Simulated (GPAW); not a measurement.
**Cr2HgS4: which magnetic order is lowest**

Wanted: the moments of Cr2HgS4 and the energy of each order that was tried.

Method: PBE with U = 3.5 eV on Cr d; plane waves with GPAW's PAW setups, scalar-relativistic, in GPAW 26.7.0.

**1. Starting point**

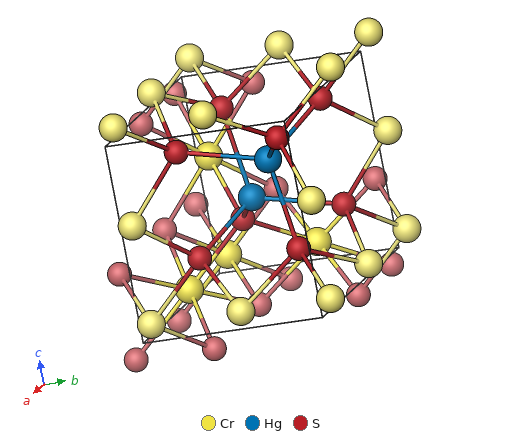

The cell as given, slightly off an axis (chromium yellow, mercury blue, sulfur red). Some periodic images of atoms are drawn too.

The cell comes from a database of computed structures and need not be the stable phase.

**2. Start 1: ferro ++++**

The parallel start comes first: it fits the smallest cell, keeps the most symmetry and shows whether parallel moments form. A Hubbard U of customary size acts on the open shell; it was not fitted to this crystal.

Contents of order1.py:

```python
import json
import numpy as np
from ase import Atoms
from ase.parallel import paropen, parprint
from gpaw import GPAW

atoms = Atoms(['Cr', 'Cr', 'Cr', 'Cr', 'Hg', 'Hg', 'S', 'S', 'S', 'S', 'S', 'S', 'S', 'S'],
    cell=[[0.0, 5.15024556, 5.15024556],
         [5.15024556, 0.0, 5.15024556],
         [5.15024556, 5.15024556, 0.0]],
    scaled_positions=[[0.125, 0.125, 0.125],
         [0.625, 0.125, 0.125],
         [0.125, 0.125, 0.625],
         [0.125, 0.625, 0.125],
         [0.5, 0.5, 0.5],
         [0.75, 0.75, 0.75],
         [0.89092551, 0.32722347, 0.89092551],
         [0.35907449, 0.35907449, 0.92277653],
         [0.35907449, 0.35907449, 0.35907449],
         [0.92277653, 0.35907449, 0.35907449],
         [0.89092551, 0.89092551, 0.89092551],
         [0.32722347, 0.89092551, 0.89092551],
         [0.35907449, 0.92277653, 0.35907449],
         [0.89092551, 0.89092551, 0.32722347]],
    pbc=True,
    magmoms=[3.0, 3.0, 3.0, 3.0, 0.0, 0.0, 0.0, 0.0, 0.0, 0.0, 0.0, 0.0, 0.0, 0.0])
atoms.calc = GPAW(mode={'name': 'pw', 'ecut': 550},
    xc='PBE',
    kpts={'size': (6, 6, 6), 'gamma': True},
    occupations={'name': 'fermi-dirac', 'width': 0.1},
    convergence={'density': 1e-05, 'energy': 1e-05},
    maxiter=200,
    setups={'Cr': ':d,3.5'},
    txt='order1.txt')
e = atoms.get_potential_energy(force_consistent=True)
res = {'free_energy': e, 'energy_sigma0': atoms.get_potential_energy(), 'fermi_energy': atoms.calc.get_fermi_level()}
res['moments'] = atoms.get_magnetic_moments().tolist()
res['total'] = atoms.get_magnetic_moment()
parprint('site moments (muB):', np.round(res['moments'], 3))
parprint(f"total moment: {res['total']:.3f} muB")
parprint(f'free energy: {e:.6f} eV')
atoms.calc.write('order1.gpw')
with paropen('results.json', 'w') as f:
    json.dump(res, f)
```

Started as:

```sh
$ OMP_NUM_THREADS=1 mpirun -n 4 gpaw python order1.py > order1.log
```

Numbers of over 12 decimals in the logs are rounded to 6 here.

Output:

```text
site moments (muB): [ 3.062e+00  3.062e+00  3.062e+00  3.062e+00 -3.000e-03 -3.000e-03
 -1.160e-01 -1.160e-01 -1.160e-01 -1.160e-01 -1.160e-01 -1.160e-01
 -1.160e-01 -1.160e-01]
total moment: 11.997 muB
free energy: -75.853939 eV

--- order1.txt ---
Input parameters:
  mode=PW(ecut=550),
  convergence={'density': 1e-05, 'energy': 1e-05},
  kpts=MonkhorstPack(size=(6, 6, 6), gamma=True),
  maxiter=200,
  occupations=Occupations(name='fermi-dirac', width=0.1),
  setups={'Cr': ':d,3.5'},
  xc=XC(name='PBE')

Diagonalizing LCAO Hamiltonian
Converting LCAO to pw mode

                               S
                      S
                           Hg
                        S
                S
                             S
                     S
                   Hg
                       S

         Cr   S
             Cr

               Cr
       Cr

Atoms  # Å, Bohr magnetons
|    | symbol |        x |        y |        z |    initial magnetic moments |
|----|--------|----------|----------|----------|-----------------------------|
|  0 |     Cr | 1.287561 | 1.287561 | 1.287561 | ( 0.0000,  0.0000,  3.0000) |
|  1 |     Cr | 1.287561 | 3.862684 | 3.862684 | ( 0.0000,  0.0000,  3.0000) |
|  2 |     Cr | 3.862684 | 3.862684 | 1.287561 | ( 0.0000,  0.0000,  3.0000) |
|  3 |     Cr | 3.862684 | 1.287561 | 3.862684 | ( 0.0000,  0.0000,  3.0000) |
|  4 |     Hg | 5.150246 | 5.150246 | 5.150246 | ( 0.0000,  0.0000,  0.0000) |
|  5 |     Hg | 7.725368 | 7.725368 | 7.725368 | ( 0.0000,  0.0000,  0.0000) |
|  6 |      S | 6.273766 | 9.176970 | 6.273766 | ( 0.0000,  0.0000,  0.0000) |
|  7 |      S | 6.601848 | 6.601848 | 3.698644 | ( 0.0000,  0.0000,  0.0000) |
|  8 |      S | 3.698644 | 3.698644 | 3.698644 | ( 0.0000,  0.0000,  0.0000) |
|  9 |      S | 3.698644 | 6.601848 | 6.601848 | ( 0.0000,  0.0000,  0.0000) |
| 10 |      S | 9.176970 | 9.176970 | 9.176970 | ( 0.0000,  0.0000,  0.0000) |
| 11 |      S | 9.176970 | 6.273766 | 6.273766 | ( 0.0000,  0.0000,  0.0000) |
| 12 |      S | 6.601848 | 3.698644 | 6.601848 | ( 0.0000,  0.0000,  0.0000) |
| 13 |      S | 6.273766 | 6.273766 | 9.176970 | ( 0.0000,  0.0000,  0.0000) |

Unit cell  # Å
| periodic |        x |        y |        z |  lengths |    angles |
|----------|----------|----------|----------|----------|-----------|
|      yes | 0.000000 | 5.150246 | 5.150246 | 7.283547 | 60.000000 |
|      yes | 5.150246 | 0.000000 | 5.150246 | 7.283547 | 60.000000 |
|      yes | 5.150246 | 5.150246 | 0.000000 | 7.283547 | 60.000000 |

Number of symmetries: 24

BZ-sampling:
  Number of BZ points: 216
  Number of IBZ points: 16

  Monkhorst-Pack size: [6, 6, 6]
  Monkhorst-Pack shift: [0.083333, 0.083333, 0.083333]

K-points  # in reciprocal-cell coordinates
|     |                                coordinates |     weight |
|-----|--------------------------------------------|------------|
|   0 | (  0.00000000,   0.00000000,   0.00000000) | 0.00462963 |
|   1 | (  0.16666667,   0.16666667,   0.00000000) | 0.02777778 |
|   2 | (  0.16666667,   0.16666667,   0.16666667) | 0.03703704 |
|   3 | (  0.33333333,   0.16666667,   0.16666667) | 0.05555556 |
|   4 | (  0.33333333,   0.33333333,  -0.33333333) | 0.05555556 |
|   5 | (  0.33333333,   0.33333333,   0.00000000) | 0.02777778 |
|   6 | (  0.33333333,   0.33333333,   0.16666667) | 0.11111111 |
|   7 | (  0.33333333,   0.33333333,   0.33333333) | 0.03703704 |
|   8 | (  0.50000000,   0.33333333,  -0.33333333) | 0.11111111 |
|   9 | (  0.50000000,   0.33333333,  -0.16666667) | 0.05555556 |
| ... |                                            |            |
|  15 | (  0.50000000,   0.50000000,   0.50000000) | 0.01851852 |

Plane wave coefficients: 8030
Cutoff: 550.0 eV

Spin-components: 2 (collinear spins)
Bands:           76
Projectors:      76
Spin-degeneracy: 1
Datatype:        complex128

Parallelization:
  kpt:    4
  domain: 1
  band:   1

Density:
  Valence electrons: 108.0
  Components: 2
  Grid points: [40 40 40]
  Charge: 0.0  # |e|

Potential:
  Grid points: [40 40 40]

species:
  Cr:
    name:    Chromium
    Z:       24.0
    valence: 6
    core:    18
    charge:  0.0  # [|e|]
    Hubbard: {U: 3.5,  # eV
              l: 2,
              scale: True}
    compensation charges:
      type: gauss
      rc: 0.35  # [Å]
      lmax: 2
    cutoffs:
      filter: 2.14  # [Å]
      core: 3.04  # [Å]
    projectors
    | kind |    occ | energy [eV] | rcut [Å] |
    |------|--------|-------------|----------|
    |   4s |  1.000 |      -4.007 |    1.164 |
    |   4p |  0.000 |      -0.989 |    1.217 |
    |   3d |  5.000 |      -2.913 |    1.111 |
    |    s |        |      23.205 |    1.164 |
    |    p |        |      26.223 |    1.217 |
    |    d |        |      24.299 |    1.111 |

    Using partial waves for Cr as LCAO basis

  Hg:
    name:    Mercury
    Z:       80.0
    valence: 18
    core:    62
    charge:  0.0  # [|e|]
    compensation charges:
      type: gauss
      rc: 0.41  # [Å]
      lmax: 2
    cutoffs:
      filter: 2.17  # [Å]
      core: 2.06  # [Å]
    projectors
    | kind |    occ | energy [eV] | rcut [Å] |
    |------|--------|-------------|----------|
    |   6s |  2.000 |      -6.783 |    1.307 |
    |   5p |  6.000 |     -66.572 |    1.291 |
    |   6p |  0.000 |      -1.056 |    1.291 |
    |   5d | 10.000 |      -9.891 |    1.302 |
    |    s |        |      20.429 |    1.307 |
    |    d |        |      17.320 |    1.302 |

    Using partial waves for Hg as LCAO basis

  S:
    name:    Sulfur
    Z:       16.0
    valence: 6
    core:    10
    charge:  0.0  # [|e|]
    compensation charges:
      type: gauss
      rc: 0.24  # [Å]
      lmax: 2
    cutoffs:
      filter: 1.77  # [Å]
      core: 1.66  # [Å]
    projectors
    | kind |    occ | energy [eV] | rcut [Å] |
    |------|--------|-------------|----------|
    |   3s |  2.000 |     -17.254 |    0.974 |
    |   3p |  4.000 |      -7.008 |    0.979 |
    |    s |        |       9.957 |    0.974 |
    |    p |        |      20.203 |    0.979 |
    |    d |        |       0.000 |    0.900 |

    Using partial waves for S as LCAO basis

Reference energy: -1267502.026434  # eV

eigensolver:
  PPCG
  Converge bands: occupied
  niter=2

density mixing:
  MSR1-Mixer
  Pratt-step length: 0.05
  Maximum mixing coefficient: 0.75
  Old densities: 10
  SVD Regularization: 0.005
  Good broyden scale: 1.0
  Trust region scale: 1.0
  Backstep threshold: 4.0
  History deletion threshold: 6.0
  Fourier metric: weight=20.0, sigma=0.015

occupation numbers:
  Fermi-Dirac:
    width: 0.1000  # eV

poisson solver:
  ecut: 4400.0  # eV

xc functional:
  name: PBE with 2 nearest neighbor stencil

convergence criteria:
- Maximum integral of absolute [dens]ity change: 1e-05 electrons / valence electron
- Maximum [total energy] change in last 3 cyles: 1e-05 eV / valence electron
- Maximum integral of absolute [eigenst]ate change: 4e-08 eV^2 / valence electron
maximum number of iterations: 200

SCF iterations
|iter     |      energy | eigst |  dens |  magmom |
|---------|-------------|-------|-------|---------|
|iter:   1|  -74.778193 | +0.35 |       | +11.9317|
|iter:   2|  -72.733121 | -0.96 | -0.77 | +11.9543|
|iter:   3|  -72.635331 | -0.78 | -0.84 | +11.9227|
|iter:   4|  -74.917460 | -1.43 | -1.08 | +11.9575|
|iter:   5|  -75.784363 | -1.71 | -1.43 | +11.9946|
|iter:   6|  -75.835745 | -2.60 | -2.11 | +12.0077|
|iter:   7|  -75.846431 | -3.31 | -2.53 | +12.0064|
|iter:   8|  -75.850663 | -3.76 | -2.60 | +12.0026|
|iter:   9|  -75.852233 | -4.17 | -2.93 | +11.9981|
|iter:  10|  -75.852664 | -4.55 | -3.20 | +11.9965|
|iter:  11|  -75.852695c| -5.11 | -3.90 | +11.9967|
|iter:  12|  -75.852702c| -5.63 | -4.17 | +11.9969|
|iter:  13|  -75.852705c| -6.04 | -4.52 | +11.9969|
|iter:  14|  -75.852707c| -6.44 | -4.60 | +11.9969|
|iter:  15|  -75.852707c| -6.84 | -5.14c| +11.9969|
|iter:  16|  -75.852708c| -7.23 | -5.32c| +11.9969|
|iter:  17|  -75.852708c| -7.54c| -5.72c| +11.9969|

Converged in 17 steps
Energy contributions relative to reference atoms: (reference = -1267502.026434)

Energy contributions:
  Kinetic:          99.499654
  Coulomb:        -101.586832
  Zero:             -3.452034
  External:          0.000000
  Xc:              -70.312263
  Entropy:          -0.002462
  Spinorbit:         0.000000
  ----------------------------
  Free energy:     -75.853939
  Extrapolated:    -75.852708

dipole moment: (21.306543, 21.306543, 21.306543)  # |e|*Ang

Total magnetic moment: (0.000000, 0.000000, 11.996896)

Local magnetic moments
|        x |        y |         z |
|----------|----------|-----------|
| 0.000000 | 0.000000 |  3.062159 |  # Cr   0
| 0.000000 | 0.000000 |  3.062159 |  # Cr   1
| 0.000000 | 0.000000 |  3.062159 |  # Cr   2
| 0.000000 | 0.000000 |  3.062159 |  # Cr   3
| 0.000000 | 0.000000 | -0.002780 |  # Hg   4
| 0.000000 | 0.000000 | -0.002780 |  # Hg   5
| 0.000000 | 0.000000 | -0.116008 |  # S    6
| 0.000000 | 0.000000 | -0.116008 |  # S    7
| 0.000000 | 0.000000 | -0.116008 |  # S    8
| 0.000000 | 0.000000 | -0.116008 |  # S    9
| 0.000000 | 0.000000 | -0.116008 |  # S   10
| 0.000000 | 0.000000 | -0.116008 |  # S   11
| 0.000000 | 0.000000 | -0.116008 |  # S   12
| 0.000000 | 0.000000 | -0.116008 |  # S   13

Fermi level: 6.045
Eigenvalues  # (at kpt = [0.000, 0.000, 0.000])
| band index |      eig [eV] | occ [0-1] |      eig [eV] | occ [0-1] |
|------------|---------------|-----------|---------------|-----------|
|          0 |       -57.279 |     1.000 |       -57.289 |     1.000 |
|        ... |               |           |               |           |
|         46 |         2.961 |     1.000 |         5.488 |     0.996 |
|         47 |         2.961 |     1.000 |         5.488 |     0.996 |
|         48 |         3.311 |     1.000 |         6.095 |     0.378 |
|         49 |         3.311 |     1.000 |         7.336 |     0.000 |
|         50 |         3.311 |     1.000 |         7.891 |     0.000 |
|         51 |         3.938 |     1.000 |         7.891 |     0.000 |
|         52 |         3.938 |     1.000 |         8.780 |     0.000 |
|         53 |         3.938 |     1.000 |         8.780 |     0.000 |
|         54 |         3.986 |     1.000 |         8.780 |     0.000 |
|         55 |         3.986 |     1.000 |         9.397 |     0.000 |
|         56 |         3.986 |     1.000 |         9.497 |     0.000 |
|         57 |         5.631 |     0.984 |         9.497 |     0.000 |
|         58 |         5.631 |     0.984 |         9.497 |     0.000 |
|         59 |         5.631 |     0.984 |         9.605 |     0.000 |
|         60 |         7.346 |     0.000 |         9.605 |     0.000 |
|         61 |         7.731 |     0.000 |         9.605 |     0.000 |
|        ... |               |           |               |           |
|         75 |        10.944 |     0.000 |        11.137 |     0.000 |

Gap: 0.463 eV
Transition (v -> c):
  (s=0, k=0, n=59, [0.00, 0.00, 0.00]) -> (s=1, k=0, n=48, [0.00, 0.00, 0.00])
No difference between direct/indirect transitions
```

Run time: 2.7 min. Hardware: 4 MPI ranks of Arm Neoverse V2, shared host; peak memory 1.8 GiB.

Spin moment in the augmentation sphere by atom:

```tsv
atom	spin moment in the augmentation sphere (μB)
Cr1	3.06
Cr2	3.06
Cr3	3.06
Cr4	3.06
Hg5	0.00
Hg6	0.00
S7	-0.12
S8	-0.12
S9	-0.12
S10	-0.12
S11	-0.12
S12	-0.12
S13	-0.12
S14	-0.12
```

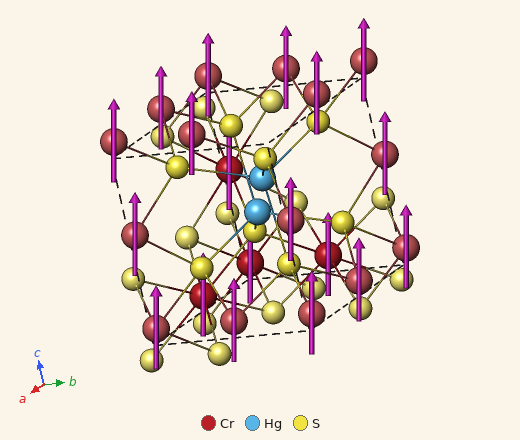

Spin moment in the augmentation sphere as arrows, the longest 3.06 μB. Up and down stand for the sign. Arrows give size and sign along the axis of quantisation, drawn up and down the page. Some periodic images of atoms are drawn too.

Numbers from this step:

```yaml
magnetization: 12.00 μB
final_state: ferromagnetic
```

After 17 cycles the largest moment stands at 3.06 μB.

(Part 1 of 2 ends here.)

[Logs and program files are shortened in this print: banners, set-up blocks, solver, clock and traceback lines can be left out without a mark of their own.]

[Logs are printed without paths, hosts, clocks, repeated set-up lines and the standing remarks that a program may print on its own settings, such as how far it seeks lower states.]

[Hosts, paths, dates, database ids (printed as entryN), source tags and the programs' standing remarks are cut or masked in the printed files.]

[Where a cell is said to come from a database of computed structures, the database is the Materials Project.]
